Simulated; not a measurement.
# Relaxation around a P vacancy in P₂Ir

A P vacancy in P₂Ir, a crystal with space group P2₁/c: neutral, in a supercell of 47 atoms whose total spin moment was set to 1 μB. The atoms were relaxed with PBEsol.

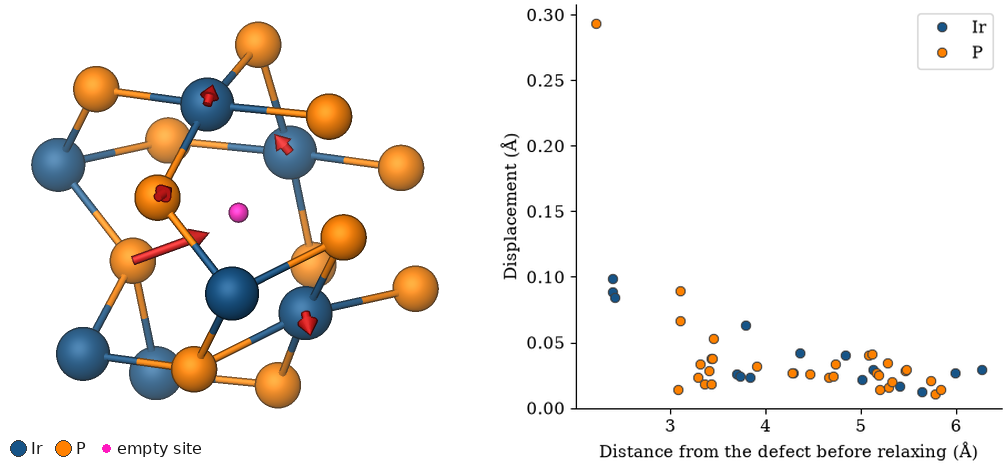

Left: the surroundings of the defect before relaxing, with arrows 5 times as long as the displacements. Right: how far each atom moves.

The nearest neighbours of the empty site are one P and three Ir. Some of them move toward it and others away: P from 2.21 Å to 1.93 Å; Ir from 2.39–2.41 Å to 2.39–2.49 Å. The largest displacement is 0.29 Å; beyond 4.4 Å, half the shortest distance between a defect and its periodic image, no atom moves by more than 0.05 Å.

Cost of the run (relaxation of atoms, PBEsol, spin-polarised, P31Ir16, 47 atoms, k-mesh 1×1×1, cutoff 420 eV): 58 s of wall time on 4 threads of Arm Neoverse V2, shared host.
